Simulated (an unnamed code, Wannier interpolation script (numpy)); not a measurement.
# CuPt: Hall response under strain

How sensitive is the Hall response of CuPt to the lattice?

Main program and level: unnamed code; PBE, plane waves, spinors with spin–orbit coupling; Wannier interpolation.

## Step 1: The structure

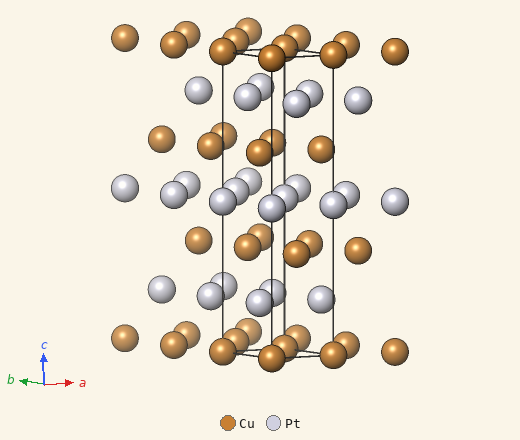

The cell as given, from a free direction (copper orange, platinum light grey). 2×3×1 cells are drawn. This picture shows the conventional cell, with its axes. Some periodic images of atoms are drawn too.

Coordinates:

```cif
data_structure
_symmetry_space_group_name_H-M 'R-3m:H'
_symmetry_Int_Tables_number 166
_cell_length_a 2.7246
_cell_length_b 2.7246
_cell_length_c 12.7334
_cell_angle_alpha 90.000
_cell_angle_beta 90.000
_cell_angle_gamma 120.000
_cell_volume 81.86
loop_
_atom_site_label
_atom_site_type_symbol
_atom_site_symmetry_multiplicity
_atom_site_Wyckoff_symbol
_atom_site_fract_x
_atom_site_fract_y
_atom_site_fract_z
_atom_site_occupancy
Cu1 Cu 3 a 0.00000 0.00000 0.00000 1
Pt1 Pt 3 b 0.33333 0.66667 0.16667 1
```

The cell is taken from the Materials Project. The cell comes from a database of computed structures and need not be a phase that has been made.

## Step 2: SCF on spinors, the unnamed code

A spin Hall current needs spin–orbit coupling here, so the states are spinors from the start. The run fixes the density and the energy scale for the windows of the Wannier step. A path through the zone is solved too, as a test for the model.

input.yaml

```yaml
crystal:
  lattice:
    - [1.3622969706, 0.7865225227, 4.24445499]
    - [-1.3622969706, 0.7865225227, 4.24445499]
    - [0.0, -1.5730450453, 4.24445499]
  atoms:
    - { symbol: Cu, position: [0.0, 0.0, 0.0] }
    - { symbol: Pt, position: [0.5, 0.5, 0.5] }
kpoints:
  mp_grid: { grid: [9, 9, 9] }
  band_path:
    path:
      - [0.0, 0.0, 0.0]
      - [0.5, 0.5, 0.5]
      - [0.8104411507, 0.1895588493, 0.5]
      - [0.5, -0.1895588494, 0.1895588493]
      - [0.5, 0.0, 0.0]
      - [0.0, 0.0, 0.0]
    npoints: 15
scf:
  occupations: { method: fermi_dirac, width: 0.05 }
  n_extra_bands: 17
  max_iter: 120
hamiltonian:
  xc: pbe
magnetization:
  noncollinear: true
  spin_orbit: true
output:
  write_bands: true
  eigenvalues: true
checkpoint:
  write: ck
```

The run is started by

```console
$ dft run input.yaml --threads 2 --pin off --max-ram 5120MiB --backend cpu --events-out ev --progress --plain --runs-dir out
```

Numbers of over 12 decimals in the logs are rounded to 6 here.

Log:

```text
[...]
k-point 0: bands = [... 33 lower, 18.3752, 19.4245, 19.4245, 19.8202, 19.8202, 19.9315, 19.9315, 25.9242, ... 13 higher]
  k-point 1: bands = [... 33 lower, 18.2755, 18.3986, 18.3986, 19.5610, 19.5610, 21.6875, 21.6875, 26.0483, ... 13 higher]
  k-point 2: bands = [... 33 lower, 18.1303, 18.6224, 18.6224, 19.2760, 19.2760, 23.4133, 23.4133, 26.7657, ... 13 higher]
  k-point 84: bands = [... 33 lower, 18.0001, 18.1686, 18.1686, 18.9628, 18.9628, 19.4978, 19.4978, 32.8240, ... 13 higher]
[key lines of the parts left out:]
SCF converged after 11 iterations
Magnetization: |M| = 0.0000 μB,  M = (+0.0000, +0.0000, +0.0000) μB
Free energy (F): -19183.505660 eV
Fermi energy:    20.091702 eV
```

It took 17 s on 2 threads of Arm Neoverse V2, shared host; peak memory 0.63 GiB; 34 s of CPU time.

Numbers from this step:

- Fermi energy: 20.09 eV

The run, held to time reversal, converged; its Fermi energy lies at 20.09 eV on this program's zero.

## Step 3: Overlaps and projections

The dense sums are done on a tight-binding model made from this coarse mesh. The frozen window covers the Fermi energy, where the model has to be best; the outer window reaches high to give the trial orbitals states to project on.

Trial orbitals: Cu 4s, Cu 4p, Cu 3d, Pt 6s, Pt 6p and Pt 5d (36 spinor functions). The windows are counted from the Fermi energy of the run before: outer to 43.6 eV above it, frozen to 3.0 eV.

input.yaml, the sections that differ from step 2:

```yaml
kpoints:
  mp_grid: { grid: [9, 9, 9] }
checkpoint:
  read: ck
output:
  wannier:
    kmesh: [6, 6, 6]
    projections:
      - { species: Cu, l: s, shell: 4 }
      - { species: Cu, l: p, shell: 4 }
      - { species: Cu, l: d, shell: 3 }
      - { species: Pt, l: s, shell: 6 }
      - { species: Pt, l: p, shell: 6 }
      - { species: Pt, l: d, shell: 5 }
    seedname: w
    disentanglement: { window: [10.15, 63.66], frozen_window: [10.15, 23.09] }
# crystal, scf, hamiltonian, magnetization: as in step 2
```

Log:

```text
[...]
Cu: the file doesn't list 4p, so it is added from the neutral free atom; the dataset's partial waves leave at most 7.2e-4 of an orbital's norm unspanned inside its sphere
Pt: the file doesn't list 6p, so it is added from the neutral free atom; the dataset's partial waves leave at most 1.5e-2 of an orbital's norm unspanned inside its sphere
[...]
k-point 0: bands = [... 33 lower, 18.3752, 19.4245, 19.4245, 19.8202, 19.8202, 19.9315, 19.9315, 25.9242, ... 13 higher]
  k-point 1: bands = [... 33 lower, 18.2755, 18.3986, 18.3986, 19.5610, 19.5610, 21.6875, 21.6875, 26.0483, ... 13 higher]
  k-point 2: bands = [... 33 lower, 18.1303, 18.6225, 18.6225, 19.2760, 19.2760, 23.4133, 23.4133, 26.7657, ... 13 higher]
  k-point 84: bands = [... 33 lower, 18.0001, 18.1686, 18.1686, 18.9628, 18.9628, 19.4978, 19.4978, 32.8240, ... 13 higher]
[key lines of the parts left out:]
SCF converged after 3 iterations
Magnetization: |M| = 0.0000 μB,  M = (+0.0000, +0.0000, +0.0000) μB
Free energy (F): -19183.505660 eV
Fermi energy:    20.091708 eV
```

The job ended after 58 s (2 threads; peak memory 1.5 GiB; 1.8 min of CPU time).

The run wrote the overlaps, projections and energies for the next step.

## Step 4: Berry-phase sums

Now the model is summed over the zone. Several meshes show the convergence; the finer ones use the symmetry of the state to skip equivalent points.

A script picks the subspace from the projections, lowers the spread by a short descent, and takes spin and orbital operators from the orthonormalised projections. Pairs of states closer than 0.02 eV are damped in the spin and orbital sums (the key broadening serves the optics alone). Meshes are rounded to multiples of the Wannier mesh, and the results are averaged over the point group, which imposes its zeros and equalities. The tops of the windows are set anew from the energies on the Wannier mesh. 

berry.in

```
seed = w
model = projections
fermi_energy = 20.09170
temperature = 100
threads = 2
electrons = 21
meshes = 12 12 12  30 30 30  48 48 48
reduce_mesh = true
outer_window = 10.15 62.25
frozen_window = 10.15 23.09
subspace_iterations = 15
spread_steps = 150
start = atomic
broadening = 0.05
bands_file = bands.tsv
path = 0 0 0  0.5 0.5 0.5  0.81044115 0.18955885 0.5  0.5 -0.18955885 0.18955885  0.5 -0 0  0 0 0
check_window = 1.5
```

The run is started by

```console
$ python berry.py berry.in
```

Log:

```text
Wannier interpolation of Berry-phase quantities

 bands 86, functions 36, k-points 216 (6 6 6), neighbours 8
 states in the outer window: 62 to 68; frozen: 20 to 24
 subspace: Omega_I = 23.8957 A^2 after 15 iterations; least singular value of the projections 6.27e-02; spread descent 69 steps; share on the trial orbitals 0.9922
 total spread 38.9964 A^2
   n      centre (A)                     spread (A^2)
   1    0.0000    0.0000    0.0000     1.3277
   2    0.0000    0.0000    0.0000     1.3277
   3    0.0000    0.0000    0.0000     1.6537
   4    0.0000    0.0000    0.0000     1.6537
   5    0.0000    0.0000    0.0000     1.5456
   6    0.0000    0.0000    0.0000     1.5456
[...]
sums are averaged over 24 operations of the point group (12 with time reversal)
 Fermi level of the model for 21 electrons at 100 K: 20.0875 eV (-4 meV from the typed one)

 bands on the path within 1.5 eV of the Fermi level: miss against the run's own, r.m.s. 5.4 meV, largest 44 meV (688 levels)
 model ready after 37 s

 anomalous Hall conductivity at the Fermi level (S/cm)
   mesh            T = 0: yz          zx          xy    |  T: yz          zx          xy       seconds   points summed
   12   12   12          0.0         0.0         0.0  |         0.0         0.0         0.0       2.7      1728
   30   30   30          0.0         0.0         0.0  |         0.0         0.0         0.0       6.0      4104
   48   48   48          0.0         0.0         0.0  |         0.0         0.0         0.0      19.0     14040
 mesh 12 12 12: spin Hall z:xy x:yz y:zx     858.3     909.4     774.4; orbital    1382.7   -2040.9    -878.1; Nernst   0.000   0.000   0.000
 mesh 30 30 30: spin Hall z:xy x:yz y:zx    1257.1     908.0     775.3; orbital    2182.5   -2174.7    -715.2; Nernst   0.000   0.000   0.000
 mesh 48 48 48: spin Hall z:xy x:yz y:zx    1112.8     923.1     773.9; orbital    1929.4   -2167.5    -777.9; Nernst   0.000   0.000   0.000
 largest part removed by the averaging on the shifted mesh 12 12 12 (noise of model and mesh): ahc 0, shc 51, ohc 216

 at the Fermi level, T = 100 K: states below 21.022, density of states 0.924 /eV a cell
[...]
plasma energies xx yy zz (eV):    7.839    7.839    3.924
[...]
spin Hall conductivity ((hbar/e) S/cm); rows current, columns field
   x       -19.8        0.0        0.0
             0.0       19.8      923.1
             0.0     -773.9        0.0
   y         0.0       19.8     -923.1
            19.8        0.0        0.0
           773.9        0.0        0.0
   z         0.0     1112.8        0.0
         -1112.8        0.0        0.0
             0.0        0.0        0.0
 orbital (atom-centred) Hall conductivity ((hbar/e) S/cm); rows current, columns field
   x       305.0        0.0        0.0
             0.0     -305.0    -2167.5
             0.0      777.9        0.0
   y         0.0     -305.0     2167.5
          -305.0        0.0        0.0
          -777.9        0.0        0.0
   z         0.0     1929.4        0.0
         -1929.4        0.0        0.0
             0.0        0.0        0.0
[...]
done after 65 s
```

It took 65 s on 2 threads; peak memory 0.98 GiB; 94 s of CPU time.

The model follows the run's bands within 1.5 eV of the Fermi energy to 5.4 meV r.m.s. and 44 meV at worst, inside the 50 and 400 meV that were set as limits.

On the meshes from coarse to fine the spin Hall component z:xy at 100 K reads 858, 1257 and 1113 (hbar/e) S/cm. The last step changes it by about 13 %, so the sum is not converged.

T = 100 K, mesh [48, 48, 48]. Table of spin Hall conductivity by shift of the Fermi energy, zero at the neutral filling; values in (hbar/e) S/cm:

```tsv
shift of the Fermi energy (eV)	z:xy	x:yz	y:zx
-1.50	782	-64.5	-109
-1.25	9.2	97.3	121
-1.00	308	838	611
-0.75	694	1073	783
-0.50	1126	1022	916
-0.25	1244	940	857
0.00	1113	923	774
0.25	1297	970	827
0.50	1340	879	768
0.75	590	663	611
1.00	367	519	480
1.25	335	397	362
1.50	330	294	260
```

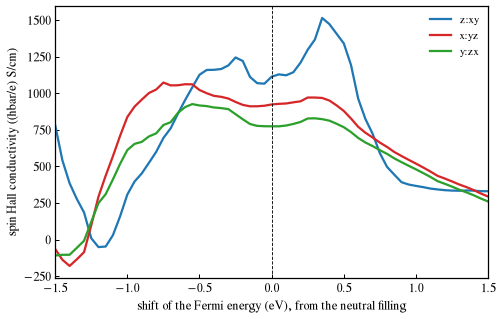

Spin Hall conductivity, plotted against shift of the Fermi energy.

## Step 5: SCF on spinors, the unnamed code

The cell is changed (axial strain +0.080, counted from the unstrained cell), and the chain is run anew.

The cell differs from the one that the last finished run ended in (a 4.527 → 4.827 Å, b 4.527 → 4.827 Å, c 4.527 → 4.827 Å, α 35.0 → 31.5°, β 35.0 → 31.5°, γ 35.0 → 31.5°).

input.yaml, the sections that differ from step 3:

```yaml
crystal:
  lattice:
    - [1.31087087, 0.75683165, 4.58401139]
    - [-1.31087087, 0.75683165, 4.58401139]
    - [0.0, -1.5136633, 4.58401139]
  atoms:
    - { symbol: Cu, position: [0.0, 0.0, 0.0] }
    - { symbol: Pt, position: [0.5, 0.5, 0.5] }
kpoints:
  mp_grid: { grid: [9, 9, 9] }
  band_path:
    path:
      - [0.0, 0.0, 0.0]
      - [0.5, 0.5, 0.5]
      - [0.8151607806, 0.1848392194, 0.5]
      - [0.4999999999, -0.1848392193, 0.1848392193]
      - [0.5, 1.0e-10, 0.0]
      - [0.0, 0.0, 0.0]
    npoints: 15
output:
  write_bands: true
  eigenvalues: true
checkpoint:
  write: ck
# scf, hamiltonian, magnetization: as in step 3
```

The run is started by

```console
$ dft run input.yaml --threads 2 --pin off --max-ram 5120MiB --backend cpu --events-out ev --progress --plain --runs-dir out
```

Log:

```text
[...]
Crystal: 2 atoms, lattice volume = 27.287 Å³
Basis set: ecut = 420 eV, 549 PW (Γ), FFT grids on a1−a3, a2−a3, a3
Bands: 54, of which v1, the nominal top of the filled ones, is band 37 counted from 1 (36 counted from 0)
Symmetry: 12 space group operations + 12 with time reversal
[...]
k-points: 85 of 729
[...]
k-point 0: bands = [... 33 lower, 18.3233, 18.8547, 18.8547, 19.3891, 19.3891, 20.0320, 20.0320, 24.1505, ... 13 higher]
  k-point 1: bands = [... 33 lower, 18.2064, 18.3208, 18.3208, 19.5778, 19.5778, 21.2146, 21.2146, 24.2917, ... 13 higher]
  k-point 2: bands = [... 33 lower, 17.9786, 18.5159, 18.5159, 19.3258, 19.3258, 22.6984, 22.6984, 25.1768, ... 13 higher]
  k-point 84: bands = [... 33 lower, 18.1864, 18.2975, 18.2975, 19.1831, 19.1831, 19.7333, 19.7333, 30.5200, ... 13 higher]
[key lines of the parts left out:]
SCF converged after 10 iterations
Magnetization: |M| = 0.0000 μB,  M = (+0.0000, +0.0000, +0.0000) μB
Free energy (F): -19183.362798 eV
Fermi energy:    20.071161 eV
```

Run time: 17 s. Hardware: 2 threads; peak memory 0.64 GiB; 33 s of CPU time.

Read from the output:

| Property | Result |
| --- | --- |
| Fermi energy | 20.07 eV |

The run, held to time reversal, converged; its Fermi energy lies at 20.07 eV on this program's zero.

## Step 6: Overlaps and projections

The Wannier step is made anew for this run.

Trial orbitals: Cu 4s, Cu 4p, Cu 3d, Pt 6s, Pt 6p and Pt 5d (36 spinor functions). The windows are counted from the Fermi energy of the run before: outer to 43.6 eV above it, frozen to 3.0 eV.

input.yaml, the sections that differ from step 5:

```yaml
kpoints:
  mp_grid: { grid: [9, 9, 9] }
checkpoint:
  read: ck
output:
  wannier:
    kmesh: [6, 6, 6]
    projections:
      - { species: Cu, l: s, shell: 4 }
      - { species: Cu, l: p, shell: 4 }
      - { species: Cu, l: d, shell: 3 }
      - { species: Pt, l: s, shell: 6 }
      - { species: Pt, l: p, shell: 6 }
      - { species: Pt, l: d, shell: 5 }
    seedname: w
    disentanglement: { window: [10.08, 63.64], frozen_window: [10.08, 23.07] }
# crystal, scf, hamiltonian, magnetization: as in step 5
```

Log:

```text
[...]
Crystal: 2 atoms, lattice volume = 27.287 Å³
Basis set: ecut = 420 eV, 549 PW (Γ), FFT grids on a1−a3, a2−a3, a3
Bands: 54, of which v1, the nominal top of the filled ones, is band 37 counted from 1 (36 counted from 0)
Symmetry: 12 space group operations + 12 with time reversal
[...]
k-points: 85 of 729
[...]
k-point 0: bands = [... 33 lower, 18.3234, 18.8547, 18.8547, 19.3892, 19.3892, 20.0321, 20.0321, 24.1505, ... 13 higher]
  k-point 1: bands = [... 33 lower, 18.2066, 18.3209, 18.3209, 19.5780, 19.5780, 21.2147, 21.2147, 24.2917, ... 13 higher]
  k-point 2: bands = [... 33 lower, 17.9787, 18.5160, 18.5160, 19.3260, 19.3260, 22.6985, 22.6985, 25.1769, ... 13 higher]
  k-point 84: bands = [... 33 lower, 18.1865, 18.2976, 18.2976, 19.1832, 19.1832, 19.7334, 19.7334, 30.5201, ... 13 higher]
[key lines of the parts left out:]
SCF converged after 3 iterations
Magnetization: |M| = 0.0000 μB,  M = (+0.0000, +0.0000, +0.0000) μB
Free energy (F): -19183.362798 eV
Fermi energy:    20.071293 eV
```

It took 58 s on 2 threads; peak memory 1.5 GiB; 1.8 min of CPU time.

The run wrote the overlaps, projections and energies for the next step.

## Step 7: Berry-phase sums

The script again builds its own model from the overlaps and sums it.

berry.in

```
seed = w
model = projections
fermi_energy = 20.07116
temperature = 100
threads = 2
electrons = 21
meshes = 12 12 12  30 30 30  48 48 48
reduce_mesh = true
outer_window = 10.08 63.03
frozen_window = 10.08 23.07
subspace_iterations = 15
spread_steps = 150
start = atomic
broadening = 0.1
bands_file = bands.tsv
path = 0 0 0  0.5 0.5 0.5  0.81516078 0.18483922 0.5  0.5 -0.18483922 0.18483922  0.5 1e-10 -0  0 0 0
check_window = 1.5
```

The run is started by

```console
$ python berry.py berry.in
```

Log:

```text
Wannier interpolation of Berry-phase quantities

 bands 88, functions 36, k-points 216 (6 6 6), neighbours 8
 states in the outer window: 62 to 70; frozen: 20 to 24
 subspace: Omega_I = 23.5847 A^2 after 15 iterations; least singular value of the projections 6.02e-02; spread descent 63 steps; share on the trial orbitals 0.9921
 total spread 38.6108 A^2
   n      centre (A)                     spread (A^2)
   1    0.0000    0.0000    0.0000     1.3199
   2    0.0000    0.0000    0.0000     1.3199
   3    0.0000    0.0000    0.0000     1.5573
   4    0.0000    0.0000    0.0000     1.5573
   5    0.0000    0.0000    0.0000     1.5253
   6    0.0000    0.0000    0.0000     1.5253
[...]
sums are averaged over 24 operations of the point group (12 with time reversal)
 Fermi level of the model for 21 electrons at 100 K: 20.1344 eV (+63 meV from the typed one)

 bands on the path within 1.5 eV of the Fermi level: miss against the run's own, r.m.s. 3.5 meV, largest 25 meV (660 levels)
 model ready after 35 s

 anomalous Hall conductivity at the Fermi level (S/cm)
   mesh            T = 0: yz          zx          xy    |  T: yz          zx          xy       seconds   points summed
   12   12   12          0.0         0.0         0.0  |         0.0         0.0         0.0       2.6      1728
   30   30   30          0.0         0.0         0.0  |         0.0         0.0         0.0       5.9      4104
   48   48   48          0.0         0.0         0.0  |         0.0         0.0         0.0      18.0     14040
 mesh 12 12 12: spin Hall z:xy x:yz y:zx     741.8     996.7     891.3; orbital    2509.0   -1806.5    -376.3; Nernst   0.000   0.000   0.000
 mesh 30 30 30: spin Hall z:xy x:yz y:zx     724.1     928.0     828.8; orbital    2430.0   -1757.8    -442.2; Nernst   0.000   0.000   0.000
 mesh 48 48 48: spin Hall z:xy x:yz y:zx     778.0     939.8     834.6; orbital    2631.6   -1761.4    -407.8; Nernst   0.000   0.000   0.000
 largest part removed by the averaging on the shifted mesh 12 12 12 (noise of model and mesh): ahc 0, shc 69, ohc 178

 at the Fermi level, T = 100 K: states below 20.977, density of states 0.684 /eV a cell
[...]
plasma energies xx yy zz (eV):    6.178    6.178    5.262
[...]
spin Hall conductivity ((hbar/e) S/cm); rows current, columns field
   x        12.1        0.0        0.0
             0.0      -12.1      939.8
             0.0     -834.6        0.0
   y         0.0      -12.1     -939.8
           -12.1        0.0        0.0
           834.6        0.0        0.0
   z         0.0      778.0        0.0
          -778.0        0.0        0.0
             0.0        0.0        0.0
 orbital (atom-centred) Hall conductivity ((hbar/e) S/cm); rows current, columns field
   x       307.5        0.0        0.0
             0.0     -307.5    -1761.4
             0.0      407.8        0.0
   y         0.0     -307.5     1761.4
          -307.5        0.0        0.0
          -407.8        0.0        0.0
   z         0.0     2631.6        0.0
         -2631.6        0.0        0.0
             0.0        0.0        0.0
[...]
done after 62 s
```

Wall time 62 s (2 threads); peak memory 1 GiB; 90 s of CPU time.

Counting electrons on the dense mesh moves the Fermi energy by +63 meV from the typed one; the mesh and smearing of the self-consistent run and the miss of the model all enter. All sums of the script use the moved value.

The model follows the run's bands within 1.5 eV of the Fermi energy to 3.5 meV r.m.s. and 25 meV at worst, inside the 50 and 400 meV that were set as limits.

On the meshes from coarse to fine the spin Hall component z:xy at 100 K reads 742, 724 and 778 (hbar/e) S/cm. The last step changes it by about 7 %.

(Continued in part 2 of 2.)

[Logs and program files are shortened in this print: banners, set-up blocks, solver, clock and traceback lines can be left out without a mark of their own.]

[Logs are printed without paths, hosts, clocks, repeated set-up lines and the standing remarks that a program may print on its own settings, such as how far it seeks lower states.]

[Hosts, paths, dates, database ids (printed as entryN), source tags and the programs' standing remarks are cut or masked in the printed files.]

[Where a cell is said to come from a database of computed structures, the database is the Materials Project.]

[Lattice constants of own cells that a recipe calls measured were typed without a cited source.]
